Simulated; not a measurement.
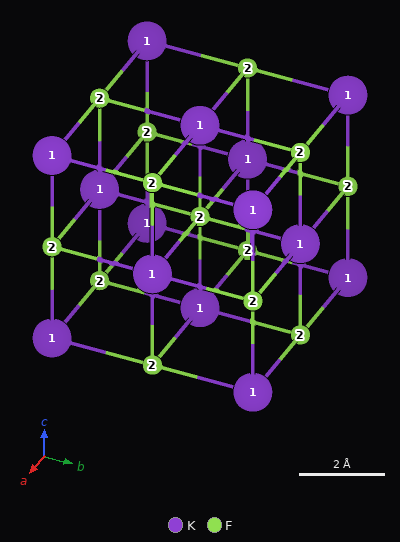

**Figure 1.** The structure as given in the input (ball-and-stick view of the cell 4 times as large as that of the calculation, set on its symmetry axes, seen at an oblique angle; atoms are numbered from 1 in the order of the input). Near neighbours in the crystal (not all of them lie inside the picture): K has 6 F at 2.64 Å; F has 6 K at 2.64 Å.

**Single-point calculation, with input and output: KF**

- system: KF (Fm-3m, 2 atoms in the cell)
- method: DFT, PBEsol, PAW with the program's default frozen-core files, scalar-relativistic; levels at fixed fractional wave vectors of a strained or displaced cell, no spin polarisation

The structure derives from an entry of the Crystallography Open Database. It belongs to a series of runs on one base structure; here: all lengths changed by -0.5 %, PAW files. Figures and captions count atoms from 1; the log counts them from 0 in places.

Input file:
```yaml
crystal:
  lattice:
    - [0.0, 2.6409152924, 2.6409152924]
    - [2.6409152924, 0.0, 2.6409152924]
    - [2.6409152924, 2.6409152924, 0.0]
  atoms:
    - { symbol: K, position: [0.0, 0.0, 0.0] }
    - { symbol: F, position: [0.5, 0.5, 0.5] }
kpoints:
  mp_grid: { grid: [8, 8, 8] }
scf:
  occupations: { method: fixed }
  convergence: { dr2_threshold: 1.0e-10 }
hamiltonian:
  xc: pbesol
  pseudopotentials: { kind: paw }
output:
  forces: true
  stress: true
  eigenstates:
    kpoints:
      - [0.0, 0.0, 0.0]
      - [0.0, -0.5, -0.5]
      - [-0.5, 0.0, -0.5]
      - [-0.5, -0.5, 0.0]
      - [-0.5, 0.0, 0.0]
      - [0.0, -0.5, 0.0]
      - [0.0, 0.0, -0.5]
      - [-0.5, -0.5, -0.5]
  eigenvalues: true
```

Machine: 1 thread of Intel Xeon (Sapphire Rapids), 64 GiB of memory available, shared host.

Run as:
```bash
dft run input.yaml --threads 1 --pin off --max-ram 3072MiB --backend cpu --events-out ev --progress --plain --runs-dir out
```

The program's output:
```
Engine: dft, x86_64-unknown-linux-gnu
Pseudopotentials: kind: paw
Pseudopotential: K, paw, valence charge 9, recommended cutoff 420 eV (normal), K.paw
Pseudopotential: F, paw, valence charge 7, recommended cutoff 420 eV (normal), F.paw
Functional definition: PBEsol
  exchange = pbesol_x
  correlation = pbesol_c
Crystal: 2 atoms, lattice volume = 36.838 Å³
Basis set: ecut = 420 eV, 725 PW (Γ), exchange–correlation on 50×50×50 points (8 copies of the dense FFT grid, shifted against one another)
Bands: 12, of which v1, the nominal top of the filled ones, is band 8 counted from 1 (7 counted from 0)
Symmetry: 48 space group operations
Space group: Fm-3m (ITA 225), of the structure as read, at distance tolerance 3.3e-5 Å
k-points: 29 of 512
Non-local potential: K, projectors of the file, l = 0: 3, l = 1: 2, l = 2: 2
Non-local potential: F, projectors of the file, l = 0: 2, l = 1: 2, l = 2: 1
PAW form: soft (Blöchl's): semilocal exchange-correlation on the pseudo side does not see the compensation charge
PAW frozen core: K, regenerated for the run's functional, and the local potential with it (the file was generated under x = pbe(κ = 0.804, μ = 0.2195149727645171), c = pbe(β = 0.06672455060314922))
PAW frozen core: F, regenerated for the run's functional, and the local potential with it (the file was generated under x = pbe(κ = 0.804, μ = 0.2195149727645171), c = pbe(β = 0.06672455060314922))
PAW one-centre angular grid: K, 110 points (default); XC on 64 Gauss nodes
PAW one-centre angular grid: F, 110 points (default); XC on 64 Gauss nodes
Initial density: superposition of atomic densities (neutral atoms: chi_scale 0, normalization atom), corrected by the library's trained network
Initial wavefunctions: pseudopotential atomic-orbital guess
Functional: x = pbesol(κ = 0.804, μ = 0.12345679012345678), c = pbesol(β = 0.046)
SCF iter   1: F=—  HF=-2319.113048 eV  |F-HF|=—  |Δ(HF+E_count)|=         —  Δρ=1.02e-2  dr2=2.49e-2  ethr=1.77e-3  ⟨swp⟩=4.3  Hψ=1882  notcnv=0  defer=46
preconditioner: auto → none  [insulator: Δε(μ)=6.060 eV  Ē_g=19.892 eV  n_scr=8 (ndim 8)  ℏωp=24.5 eV  f_vac=0.117  ε∞_Penn≈2.5]
SCF iter   2: F=—  HF=-2319.106770 eV  |F-HF|=—  |Δ(HF+E_count)|=   6.28e-3  Δρ=5.45e-3  dr2=6.49e-3  ethr=1.56e-4  ⟨swp⟩=2.0  Hψ=843  notcnv=0  defer=56
SCF iter   3: F=—  HF=-2319.104942 eV  |F-HF|=—  |Δ(HF+E_count)|=   1.83e-3  Δρ=7.99e-4  dr2=1.44e-4  ethr=4.06e-5  ⟨swp⟩=2.0  Hψ=587  notcnv=0  defer=56
SCF iter   4: F=—  HF=-2319.104951 eV  |F-HF|=—  |Δ(HF+E_count)|=   9.58e-6  Δρ=2.43e-4  dr2=6.23e-6  ethr=9.02e-7  ⟨swp⟩=3.0  Hψ=626  notcnv=0  defer=56
SCF iter   5: F=—  HF=-2319.104946 eV  |F-HF|=—  |Δ(HF+E_count)|=   5.43e-6  Δρ=4.75e-5  dr2=6.19e-7  ethr=3.89e-8  ⟨swp⟩=2.0  Hψ=601  notcnv=0  defer=4
SCF iter   6: F=—  HF=-2319.104947 eV  |F-HF|=—  |Δ(HF+E_count)|=   1.35e-6  Δρ=3.44e-6  dr2=3.52e-9  ethr=3.87e-9  ⟨swp⟩=2.0  Hψ=435  notcnv=0
SCF iter   7: F=-2319.104947 eV  HF=-2319.104947 eV  |F-HF|=6.82e-11  |Δ(HF+E_count)|=   1.21e-8  Δρ=2.12e-7  dr2=1.22e-11  ethr=1.00e-12  ⟨swp⟩=4.1  Hψ=1989  notcnv=0
SCF 1 converged in 7 iterations: F = -2319.104947 eV  dr2 = 1.22e-11
  greatest PAW one-centre occupation: 0.987 electrons in one spin orbital (limit 2), on the K atom at site 0 (counted from 0), in its partial waves of l = 0
NSCF: frozen V_eff on 8 k-points
SCF converged after 7 iterations
Free energy (F): -2319.104947 eV
Harris-Foulkes:  -2319.104947 eV  (|F-HF|=6.82e-11)
Internal energy: -2319.104947 eV  (E = F + TS)
E sigma→0 (E₀):  -2319.104947 eV
Fermi energy:    1.601156 eV
--- Per-component energies (eV) ---
  E_band       = -121.051708
  E_kinetic    = 461.495916
  E_local      = -1091.367468  (includes V_loc(G=0)·N_el)
  E_nonlocal   = 87.258726
  E_hartree    = 391.620334
  E_xc         = -213.338812
  E_vxc        = -266.690346  (∫ρ·V_xc dr)
  E_paw        = -955.290273  (= ΣΔE_a)
  E_vpaw       = -94.991262  (= ΣTr[D̂ρ^β])
  E_aug_tail   = 0.002033  (compensation charges beyond the density's cutoff)
  E_ewald      = -999.635732
  E_core_change = 0.150328  (= ΣΔE_core)
  E_smearing   = -0.000000  (= −TS)
  E_closure    = 0.000000  (closes the sum)
  Σ components = -2319.104947   (vs F -2319.104947, Δ=0.00e0)
--- Forces (eV/Å), atoms counted from 1 ---
  atom   1  K     -0.00000000     0.00000000    -0.00000000
  atom   2  F      0.00000000     0.00000000     0.00000000
  max |Σ_I F_I| component: 5.57e-29 eV/Å
--- Stress (GPa, compression-positive) ---
        0.477184       0.000000      -0.000000
       -0.000000       0.477184       0.000000
       -0.000000      -0.000000       0.477184
  P = ⅓ Tr σ = 0.4772 GPa (4.772 kbar)
--- Band table (eV; the first three rows and the last of 29) ---
  k-point 0: bands = ["-24.2572", "-16.9440", "-7.5434", "-7.5434", "-7.5434", "1.6012", "1.6012", "1.6012", "7.8253", "12.3269", "12.3269", "12.3269"]
  k-point 1: bands = ["-24.2405", "-16.9601", "-7.5883", "-7.5492", "-7.5492", "1.4503", "1.5424", "1.5424", "8.2746", "12.0649", "12.5434", "12.5434"]
  k-point 2: bands = ["-24.1998", "-16.9994", "-7.6957", "-7.5631", "-7.5631", "1.1308", "1.4038", "1.4038", "9.3828", "11.7167", "13.0808", "13.0808"]
  k-point 28: bands = ["-24.1131", "-17.0022", "-7.9892", "-7.9892", "-7.6369", "1.1604", "1.4496", "1.4496", "11.3546", "11.3546", "12.9361", "15.1544"]
```

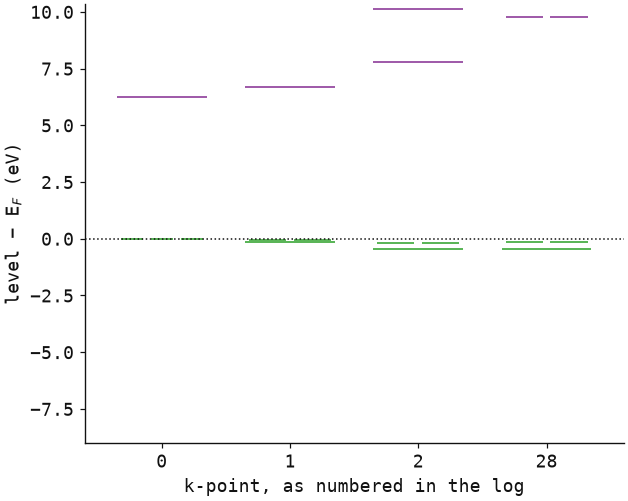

**Figure 2.** Kohn–Sham levels near the Fermi level (dotted) at the few k-points that the log prints; levels within 0.02 eV of each other stand side by side. Among these points the highest filled and lowest empty levels are 6.22 eV apart, which is the gap on the mesh.

Key numbers:

```tsv
quantity	value
outcome	converged
space group (tolerance 0.01 Å)	Fm-3m (225)
electrons treated	16
free energy	−2319.1049 eV
Fermi energy	1.601 eV
gap on the k-point mesh	6.22 eV
pressure	0.48 GPa
largest force (length of the vector)	under 0.001 eV/Å
wall time	1.1 s
peak memory	0.31 GiB
```
